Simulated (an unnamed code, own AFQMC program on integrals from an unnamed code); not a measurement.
**CH₄Ge (singlet): AFQMC on the coupled-cluster ladder at distance Ge1–C2 = 3.158 Å, 6-31G**

Aim: compute CH₄Ge (singlet) with auxiliary-field quantum Monte Carlo on the same integrals as coupled cluster, and set the energies side by side.

The runs use the unnamed code, Gaussian basis, and an in-house AFQMC program on its integrals; all values are calculated; 6-31G, frozen cores.

Plan: PBE (unrestricted); r2SCAN (unrestricted); PBE0 (unrestricted); B3LYP (unrestricted); wB97M-V (unrestricted); B2PLYP (unrestricted); CCSD(T) on RHF; CCSDT(Q) on RHF; Phaseless AFQMC, CISD trial on RHF; Phaseless AFQMC, single-determinant trial on RHF; UHF; CCSD(T) on UHF; CCSDT(Q) on UHF; Phaseless AFQMC, CISD trial on UHF; Phaseless AFQMC, single-determinant trial on UHF.

2 further runs of the same task are left out: 2 that didn't finish.

### 1 The geometry

The geometry derives from a PBE0/def2-TZVP stationary point (not a proven minimum). One bond is set to the value named and the two fragments are kept rigid. No spin-orbit coupling is included. The filled d shell of Ge may be among the frozen orbitals whatever the setting's name suggests; the logs give the count.

6 atoms, charge 0, spin multiplicity 1.

Atoms are counted from 1 here; the program's logs count them from 0.

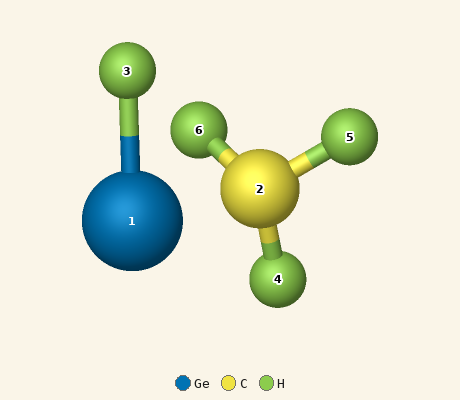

The structure; germanium blue, carbon yellow, hydrogen green; atoms are numbered from 1 in the order of the file.

### 2 PBE (unrestricted)

Contents of in.yaml:

```yaml
crystal:
  periodic: [false, false, false]
  atoms:
    - {symbol: Ge, position_ang: [0.000000, -0.033839, 0.546752]}
    - {symbol: C, position_ang: [0.000000, 0.050800, -2.610114]}
    - {symbol: H, position_ang: [0.000000, 1.561254, 0.678756]}
    - {symbol: H, position_ang: [0.000000, -0.942674, -3.058175]}
    - {symbol: H, position_ang: [0.876161, 0.607396, -2.960710]}
    - {symbol: H, position_ang: [-0.876161, 0.607396, -2.960710]}
basis:
  gaussian: {orbitals: 6-31G}
magnetization: {spin_polarized: true, initial_magnetization: 0}
hamiltonian: {xc: {name: PBE}}
output: {orbitals: {seedname: orbitals}}
```

Run with:

```bash
$ dft run in.yaml --threads 1 --pin off --events-out ev --progress --plain --max-ram 1382MiB
```

Standard output:

```text
Functional definition: PBE
  name "PBE"
  cite "Perdew, Burke & Ernzerhof, Phys. Rev. Lett. 77, 3865 (1996) doi:10.1103/PhysRevLett.77.3865"
  parent pbe
  parameter kappa = 0.804
  parameter beta = 0.06672455060314922
  exchange = pbe_x(kappa = kappa, mu = beta*pi^2/3)
  correlation = pbe_c(beta = beta)
505 factors; integrals over basis functions are off by at most 5.7e-4 eV
mean field evaluation 1: about -57585.1837 eV, gradient 4.2e1 eV
mean field evaluation 2: about -57489.2843 eV, gradient 8.0e1 eV
mean field evaluation 4: about -57593.6943 eV, gradient 1.7e1 eV
mean field evaluation 8: about -57596.6614 eV, gradient 3.6e-1 eV
mean field evaluation 16: about -57596.6534 eV, gradient 4.5e-6 eV
mean field evaluation 32: about -57596.4339 eV, gradient 4.4e0 eV
mean field -57596.65338688 eV, -2116.6379715541 hartree, gradient 4.4e-6 eV, S^2 0.000000; 5 other end points of the search recorded, 0 dependent functions left out
reference -57596.65341801 eV, -2116.6379726978 hartree; 21, 21 occupied and 25, 25 virtual orbitals, 505 factors
Total energy: -57596.65341801 eV, -2116.6379726978 hartree
```

Run time: 3.1 s. Hardware: 1 thread of Intel Xeon Platinum 8259CL at 2.50GHz (Skylake/Cascade Lake), shared host.

From the report: ⟨S²⟩ of the determinant 0.000 (pure singlet: 0.00).

### 3 r2SCAN (unrestricted)

Edit in.yaml of step 2 so:

```diff
@@ -12,3 +12,2 @@
 magnetization: {spin_polarized: true, initial_magnetization: 0}
-hamiltonian: {xc: {name: PBE}}
-output: {orbitals: {seedname: orbitals}}
+hamiltonian: {xc: {name: r2SCAN}}
```

The command is unchanged.

Standard output, cut to the lines that bear on the results:

```text
Functional definition: r2SCAN
  name "r2SCAN"
  cite "Furness, Kaplan, Ning, Perdew & Sun, J. Phys. Chem. Lett. 11, 8208 (2020) doi:10.1021/acs.jpclett.0c02405"
  cite "Furness, Kaplan, Ning, Perdew & Sun, J. Phys. Chem. Lett. 11, 9248 (2020) doi:10.1021/acs.jpclett.0c03077"
  parent r2scan
[...]
505 factors; integrals over basis functions are off by at most 5.7e-4 eV
[...]
mean field -57605.38455203 eV, -2116.9588359550 hartree, gradient 6.6e-6 eV, S^2 0.258682; 9 other end points of the search recorded, 0 dependent functions left out
reference -57605.38456434 eV, -2116.9588364073 hartree; 21, 21 occupied and 25, 25 virtual orbitals, 505 factors
Total energy: -57605.38456434 eV, -2116.9588364073 hartree
```

It took 10 s on 1 thread of Intel Xeon Platinum 8259CL at 2.50GHz (Skylake/Cascade Lake), shared host.

From the report: ⟨S²⟩ of the determinant 0.259 (pure singlet: 0.00).

### 4 PBE0 (unrestricted)

Edit in.yaml of step 3 so:

```diff
@@ -12,2 +12,3 @@
 magnetization: {spin_polarized: true, initial_magnetization: 0}
-hamiltonian: {xc: {name: r2SCAN}}
+hamiltonian: {xc: {name: PBE0}}
+output: {orbitals: {seedname: orbitals}}
```

The command is unchanged.

Standard output, cut to the lines that bear on the results:

```text
Functional definition: PBE0
  name "PBE0"
  cite "Adamo & Barone, J. Chem. Phys. 110, 6158 (1999) doi:10.1063/1.478522"
  cite "Perdew, Burke & Ernzerhof, Phys. Rev. Lett. 77, 3865 (1996) doi:10.1103/PhysRevLett.77.3865"
  parent pbe
[...]
505 factors; integrals over basis functions are off by at most 5.7e-4 eV
[...]
mean field -57598.22393228 eV, -2116.6956880328 hartree, gradient 3.5e-6 eV, S^2 0.301254; 5 other end points of the search recorded, 0 dependent functions left out
reference -57598.22395634 eV, -2116.6956889170 hartree; 21, 21 occupied and 25, 25 virtual orbitals, 505 factors
Total energy: -57598.22395634 eV, -2116.6956889170 hartree
```

Run time: 4.2 s. Hardware: 1 thread of Intel Xeon Platinum 8259CL at 2.50GHz (Skylake/Cascade Lake), shared host.

From the report: ⟨S²⟩ of the determinant 0.301 (pure singlet: 0.00).

### 5 B3LYP (unrestricted)

Edit in.yaml of step 4 so:

```diff
@@ -12,3 +12,2 @@
 magnetization: {spin_polarized: true, initial_magnetization: 0}
-hamiltonian: {xc: {name: PBE0}}
-output: {orbitals: {seedname: orbitals}}
+hamiltonian: {xc: {name: B3LYP}}
```

The command is unchanged.

Standard output, cut to the lines that bear on the results:

```text
Functional definition: B3LYP
  name "B3LYP"
  cite "Stephens, Devlin, Chabalowski & Frisch, J. Phys. Chem. 98, 11623 (1994) doi:10.1021/j100096a001"
  cite "Becke, Phys. Rev. A 38, 3098 (1988) doi:10.1103/PhysRevA.38.3098"
  cite "Lee, Yang & Parr, Phys. Rev. B 37, 785 (1988) doi:10.1103/PhysRevB.37.785"
  cite "Vosko, Wilk & Nusair, Can. J. Phys. 58, 1200 (1980) doi:10.1139/p80-159"
[...]
505 factors; integrals over basis functions are off by at most 5.7e-4 eV
[...]
mean field -57608.42145014 eV, -2117.0704399022 hartree, gradient 1.1e-5 eV, S^2 0.145680; 9 other end points of the search recorded, 0 dependent functions left out
reference -57608.42165795 eV, -2117.0704475390 hartree; 21, 21 occupied and 25, 25 virtual orbitals, 505 factors
Total energy: -57608.42165795 eV, -2117.0704475390 hartree
```

It took 6 s on 1 thread of Intel Xeon Platinum 8259CL at 2.50GHz (Skylake/Cascade Lake), shared host.

From the report: ⟨S²⟩ of the determinant 0.146 (pure singlet: 0.00).

### 6 wB97M-V (unrestricted)

Edit in.yaml of step 5 so:

```diff
@@ -12,2 +12,3 @@
 magnetization: {spin_polarized: true, initial_magnetization: 0}
-hamiltonian: {xc: {name: B3LYP}}
+hamiltonian: {xc: {name: wB97M-V}}
+output: {orbitals: {seedname: orbitals}}
```

Same command.

Standard output, cut to the lines that bear on the results:

```text
Functional definition: wB97M-V
  name "wB97M-V"
  cite "Mardirossian & Head-Gordon, J. Chem. Phys. 144, 214110 (2016) doi:10.1063/1.4952647"
  cite "Becke, J. Chem. Phys. 107, 8554 (1997) doi:10.1063/1.475007"
  cite "Vydrov & Van Voorhis, J. Chem. Phys. 133, 244103 (2010) doi:10.1063/1.3521275"
  # Of w^i u^j: cxij and so on, Table III.
[...]
  gx(w, u) = 1 - cx + cx01*u + cx10*w
  gss(w, u) = css00 + css04*u^4 + css10*w + css20*w^2 + css43*w^4*u^3
  gos(w, u) = cos00 + cos10*w + (cos20 + cos21*u)*w^2 + (cos60 + cos61*u)*w^6
[...]
      + integral(e_c_pw_mod_opposite_spin*gos(b97_w_opposite, b97_u_opposite)) + vv10(b, c)
505 factors; integrals over basis functions are off by at most 5.7e-4 eV
155 factors; integrals over basis functions are off by at most 2.2e-5 eV
[...]
mean field -57602.62213042 eV, -2116.8573188332 hartree, gradient 1.8e-5 eV, S^2 0.371310; 4 other end points of the search recorded, 0 dependent functions left out
reference -57602.62216857 eV, -2116.8573202352 hartree; 21, 21 occupied and 25, 25 virtual orbitals, 505 factors
Total energy: -57602.62216857 eV, -2116.8573202352 hartree
```

Run time: 16 s. Hardware: 1 thread of Intel Xeon Platinum 8259CL at 2.50GHz (Skylake/Cascade Lake), shared host; peak memory 0.25 GiB.

From the report: ⟨S²⟩ of the determinant 0.371 (pure singlet: 0.00).

### 7 B2PLYP (unrestricted)

Edit in.yaml of step 6 so:

```diff
@@ -12,3 +12,3 @@
 magnetization: {spin_polarized: true, initial_magnetization: 0}
-hamiltonian: {xc: {name: wB97M-V}}
-output: {orbitals: {seedname: orbitals}}
+hamiltonian: {xc: {name: B2PLYP}}
+correlation: {electrons: outside_noble_gas}
```

Launched as before.

Standard output, cut to the lines that bear on the results:

```text
Functional definition: B2PLYP
  name "B2PLYP"
  cite "Grimme, J. Chem. Phys. 124, 034108 (2006) doi:10.1063/1.2148954"
  cite "Becke, Phys. Rev. A 38, 3098 (1988) doi:10.1103/PhysRevA.38.3098"
  cite "Lee, Yang & Parr, Phys. Rev. B 37, 785 (1988) doi:10.1103/PhysRevB.37.785"
[...]
505 factors; integrals over basis functions are off by at most 5.7e-4 eV
[...]
mean field -57592.18720245 eV, -2116.4738423036 hartree, gradient 2.3e-6 eV, S^2 0.592996; 9 other end points of the search recorded, 0 dependent functions left out
15 core orbitals not correlated: weight in the atoms' cores, before any rotation towards them, 0.998 or more for the frozen orbitals, at most 0.001 for the correlated occupied ones
reference -57592.18733388 eV, -2116.4738471334 hartree; 6, 6 occupied and 25, 25 virtual orbitals, 505 factors
second order -4.23319506 eV of doubles, -0.00000000 eV of singles
Total energy: -57593.33029654 eV, -2116.5158502366 hartree
```

Wall time 9 s (1 thread of Intel Xeon Platinum 8259CL at 2.50GHz (Skylake/Cascade Lake), shared host).

From the report: ⟨S²⟩ of the determinant 0.593 (pure singlet: 0.00). The determinant is far from a pure spin state, so its energy mixes those of several spin states (harmless only where they are near-degenerate, as at dissociation).

### 8 CCSD(T) on RHF

Edit in.yaml of step 7 so:

```diff
@@ -11,4 +11,3 @@
   gaussian: {orbitals: 6-31G}
-magnetization: {spin_polarized: true, initial_magnetization: 0}
-hamiltonian: {xc: {name: B2PLYP}}
-correlation: {electrons: outside_noble_gas}
+magnetization: {spin_polarized: false}
+correlation: {method: ccsd_t, electrons: outside_noble_gas, hamiltonian_folder: ham}
```

Same command.

Standard output, cut to the lines that bear on the results:

```text
Functional definition: HF
  name "HF"
  cite "Fock, Z. Phys. 61, 126 (1930) doi:10.1007/BF01340294"
  parent pbe
[...]
505 factors; integrals over basis functions are off by at most 5.7e-4 eV
[...]
mean field -57553.56762019 eV, -2115.0545988326 hartree, gradient 2.0e-6 eV, S^2 0.000000; 1 other end points of the search recorded, 0 dependent functions left out; unrestricted orbitals would lower it
15 core orbitals not correlated: weight in the atoms' cores, before any rotation towards them, 0.999 or more for the frozen orbitals, at most 0.000 for the correlated occupied ones
reference -57553.56762019 eV, -2115.0545988326 hartree; 6, 6 occupied and 25, 25 virtual orbitals, 505 factors
second order -4.21683968 eV of doubles, -0.00000000 eV of singles
cycle   1  -4.77174084 eV  change   -5.5e-1 eV  update   9.9e-2
[...]
cycle  11  -5.31055125 eV  change   -7.6e-6 eV  update   5.4e-6
perturbative correction -0.16947148 eV, -0.0062279621 hartree
Total energy: -57559.04764292 eV, -2115.2559859536 hartree
```

It took 1.4 s on 1 thread of Intel Xeon Platinum 8259CL at 2.50GHz (Skylake/Cascade Lake), shared host.

From the report: correlation -5.4800 eV; T1 0.022; largest double amplitude 0.31.

This run also writes the integrals to the folder ham.

### 9 CCSDT(Q) on RHF

Edit in.yaml of step 8 so:

```diff
@@ -12,2 +12,2 @@
 magnetization: {spin_polarized: false}
-correlation: {method: ccsd_t, electrons: outside_noble_gas, hamiltonian_folder: ham}
+correlation: {method: ccsdt_q, electrons: outside_noble_gas}
```

Launched as before.

Standard output, cut to the lines that bear on the results:

```text
Functional definition: HF
  name "HF"
  cite "Fock, Z. Phys. 61, 126 (1930) doi:10.1007/BF01340294"
  parent pbe
[...]
851 factors; integrals over basis functions are off by at most 1.2e-7 eV
[...]
mean field -57553.56775525 eV, -2115.0546037962 hartree, gradient 7.1e-6 eV, S^2 0.000000; 1 other end points of the search recorded, 0 dependent functions left out; unrestricted orbitals would lower it
15 core orbitals not correlated: weight in the atoms' cores, before any rotation towards them, 0.999 or more for the frozen orbitals, at most 0.000 for the correlated occupied ones
reference -57553.56775525 eV, -2115.0546037962 hartree; 6, 6 occupied and 25, 25 virtual orbitals, 851 factors
second order -4.21697926 eV of doubles, -0.00000000 eV of singles
cycle   1  -4.77183374 eV  change   -5.5e-1 eV  update   1.0e-1
[...]
cycle  19  -5.49062697 eV  change    7.9e-7 eV  update   2.4e-7
perturbative correction -0.01387599 eV, -0.0005099332 hartree
Total energy: -57559.07225822 eV, -2115.2568905490 hartree
```

Wall time 6 s (1 thread of Intel Xeon Platinum 8259CL at 2.50GHz (Skylake/Cascade Lake), shared host).

From the report: correlation -5.5045 eV; T1 0.023; largest double amplitude 0.34.

### 10 Phaseless AFQMC, CISD trial on RHF

It reads the integrals that the CCSD(T) run on this determinant wrote.

Run with:

```bash
$ afqmc ham --method phaseless --trial cisd --walkers 60 --populations 1 --least-time 40 --time-step 0.005 --steps-per-block 50 --equilibration-blocks 40 --max-blocks 300 --target-error 0.00084 --factor-cut 1e-05 --seed 6417 --release-times 0.24,0.51,0.99,1.62,2.4 --release-step 0.03 --release-every 4 --taylor-order 6
```

Standard output:

```text
orbitals 31  electrons 6 6  factors 228 of 505
reference energy -2115.05459883 Eh
CCSD correlation -0.19515950 Eh in 12 cycles, weight of the determinant in the CISD state 0.8154
energy of the start -2115.249758 Eh
 block  time / (1/Eh)  mean weight  energy / Eh
     1     0.250  1.0010  -2115.246072
     2     0.500  0.9999  -2115.249920
     3     0.750  1.0008  -2115.247784
     4     1.000  1.0015  -2115.250651
     5     1.250  0.9997  -2115.254871
     6     1.500  0.9998  -2115.255194
     7     1.750  0.9983  -2115.251822
     8     2.000  1.0005  -2115.251670
     9     2.250  1.0007  -2115.247311
    10     2.500  1.0000  -2115.246178
    11     2.750  1.0005  -2115.248637
    16     4.000  0.9988  -2115.249931
    21     5.250  1.0013  -2115.250260
    26     6.500  0.9974  -2115.260971
    31     7.750  1.0003  -2115.261424
    36     9.000  0.9991  -2115.262406
    41    10.250  0.9996  -2115.248505
    46    11.500  1.0004  -2115.258667
    51    12.750  0.9989  -2115.248297
    56    14.000  1.0009  -2115.250212
    61    15.250  1.0012  -2115.246760
    66    16.500  0.9988  -2115.254328
    71    17.750  1.0004  -2115.251463
    76    19.000  1.0007  -2115.273007
    81    20.250  0.9982  -2115.260456
    86    21.500  1.0003  -2115.254392
    91    22.750  1.0009  -2115.253639
    96    24.000  0.9975  -2115.249478
   101    25.250  1.0024  -2115.255890
   106    26.500  1.0005  -2115.252907
   111    27.750  1.0003  -2115.248745
   116    29.000  0.9994  -2115.260310
   121    30.250  1.0002  -2115.252915
   126    31.500  0.9997  -2115.245743
   131    32.750  1.0029  -2115.258375
   136    34.000  0.9982  -2115.250749
   141    35.250  0.9988  -2115.263154
   146    36.500  0.9982  -2115.252629
   151    37.750  1.0009  -2115.250193
   156    39.000  0.9982  -2115.251817
   161    40.250  0.9999  -2115.251784
   166    41.500  0.9990  -2115.251184
   171    42.750  1.0014  -2115.255956
   176    44.000  0.9997  -2115.254428
   181    45.250  1.0005  -2115.255336
   186    46.500  0.9988  -2115.254911
   191    47.750  0.9997  -2115.257750
   196    49.000  1.0005  -2115.247470
blocks merged  error / Eh  count
     1  0.000482  160
     2  0.000592  80
     4  0.000683  40
     8  0.000733  20
    16  0.000694  10
released: time / (1/Eh)  energy / Eh  error  mean overlap
  0.24  -2115.255052  0.000982  0.9994
  0.51  -2115.255815  0.000786  1.0130
  0.99  -2115.256490  0.000633  1.0090
  1.62  -2115.255263  0.000639  0.9943
  2.40  -2115.255743  0.000899  0.9811
energy -2115.255072 +/- 0.000733 Eh
```

Energy -57559.0228 ± 0.0199 eV. Caveats: constraint bias not in the error.

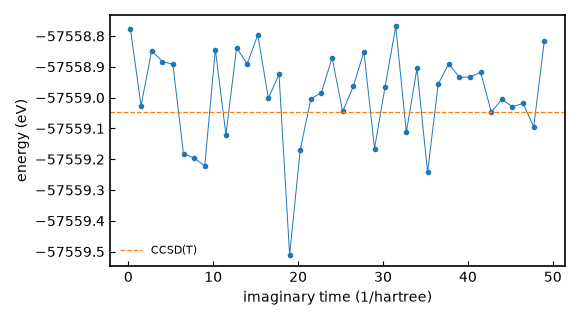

Block energies along the walk.

### 11 Phaseless AFQMC, single-determinant trial on RHF

It reads the integrals that the CCSD(T) run on this determinant wrote.

Run with:

```bash
$ afqmc ham --method phaseless --trial hf --walkers 120 --populations 1 --least-time 40 --time-step 0.005 --steps-per-block 20 --equilibration-blocks 160 --max-blocks 600 --target-error 0.00252 --factor-cut 1e-05 --seed 7109 --taylor-order 6
```

Standard output:

```text
orbitals 31  electrons 6 6  factors 228 of 505
reference energy -2115.05459883 Eh
CCSD correlation -0.19515950 Eh in 12 cycles, weight of the determinant in the CISD state 0.8154
energy of the start -2115.054599 Eh
 block  time / (1/Eh)  mean weight  energy / Eh
     1     0.100  0.9999  -2115.080956
     2     0.200  1.0002  -2115.102431
     3     0.300  1.0020  -2115.129549
     4     0.400  1.0002  -2115.138159
     5     0.500  1.0015  -2115.158939
     6     0.600  1.0014  -2115.166874
     7     0.700  1.0008  -2115.185348
     8     0.800  1.0006  -2115.190165
     9     0.900  1.0000  -2115.185050
    10     1.000  1.0005  -2115.200189
    17     1.700  0.9997  -2115.242968
    33     3.300  0.9987  -2115.224695
    49     4.900  0.9981  -2115.231414
    65     6.500  1.0010  -2115.224844
    81     8.100  1.0011  -2115.263118
    97     9.700  0.9989  -2115.277512
   113    11.300  0.9997  -2115.259639
   129    12.900  1.0010  -2115.272213
   145    14.500  1.0009  -2115.233278
   161    16.100  0.9997  -2115.236104
   177    17.700  1.0011  -2115.233356
   193    19.300  0.9998  -2115.249963
   209    20.900  1.0018  -2115.289629
   225    22.500  1.0007  -2115.273933
   241    24.100  1.0009  -2115.242908
   257    25.700  1.0010  -2115.239965
   273    27.300  1.0004  -2115.254017
   289    28.900  1.0015  -2115.265679
   305    30.500  1.0000  -2115.276171
   321    32.100  0.9924  -2115.260751
   337    33.700  1.0000  -2115.233655
   353    35.300  1.0009  -2115.267869
   369    36.900  1.0000  -2115.268361
   385    38.500  0.9994  -2115.254236
   401    40.100  1.0001  -2115.255455
   417    41.700  0.9973  -2115.210504
   433    43.300  1.0006  -2115.214667
   449    44.900  0.9999  -2115.235849
   465    46.500  0.9987  -2115.235846
   481    48.100  1.0015  -2115.248071
   497    49.700  1.0007  -2115.224833
   513    51.300  1.0010  -2115.255546
   529    52.900  0.9993  -2115.244572
   545    54.500  1.0012  -2115.295026
   561    56.100  0.9986  -2115.206612
   577    57.700  1.0013  -2115.298284
   593    59.300  0.9993  -2115.227943
   609    60.900  0.9992  -2115.234151
   625    62.500  1.0003  -2115.285744
blocks merged  error / Eh  count
     1  0.000960  480
     2  0.001270  240
     4  0.001656  120
     8  0.002120  60
    16  0.002508  30
    32  0.002983  15
energy -2115.247157 +/- 0.002508 Eh
```

Energy -57558.8074 ± 0.0682 eV. Caveats: constraint bias not in the error.

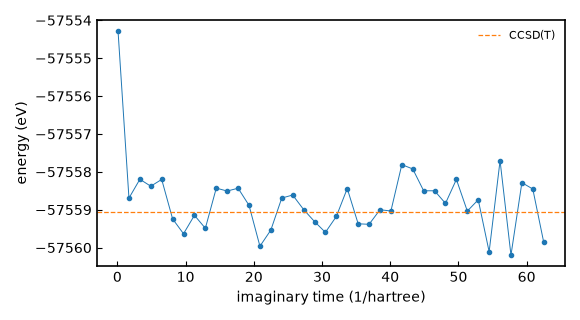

Block energies along the walk.

### 12 UHF

Edit in.yaml of step 9 so:

```diff
@@ -11,3 +11,4 @@
   gaussian: {orbitals: 6-31G}
-magnetization: {spin_polarized: false}
-correlation: {method: ccsdt_q, electrons: outside_noble_gas}
+magnetization: {spin_polarized: true, initial_magnetization: 0}
+hamiltonian: {xc: hf}
+output: {orbitals: {seedname: orbitals}}
```

Run with:

```bash
$ dft run in.yaml --threads 1 --pin off --events-out ev --progress --plain --max-ram 1382MiB
```

Standard output, cut to the lines that bear on the results:

```text
Functional definition: HF
  name "HF"
  cite "Fock, Z. Phys. 61, 126 (1930) doi:10.1007/BF01340294"
  parent pbe
[...]
505 factors; integrals over basis functions are off by at most 5.7e-4 eV
[...]
mean field -57554.52280979 eV, -2115.0897014031 hartree, gradient 4.2e-6 eV, S^2 0.809042; 6 other end points of the search recorded, 0 dependent functions left out
reference -57554.52280979 eV, -2115.0897014031 hartree; 21, 21 occupied and 25, 25 virtual orbitals, 505 factors
Total energy: -57554.52280979 eV, -2115.0897014031 hartree
```

Run time: 3 s. Hardware: 1 thread of Intel Xeon Platinum 8259CL at 2.50GHz (Skylake/Cascade Lake), shared host.

From the report: ⟨S²⟩ of the determinant 0.809 (pure singlet: 0.00). The determinant is far from a pure spin state, so its energy mixes those of several spin states (harmless only where they are near-degenerate, as at dissociation).

[end of part 1 of 2]
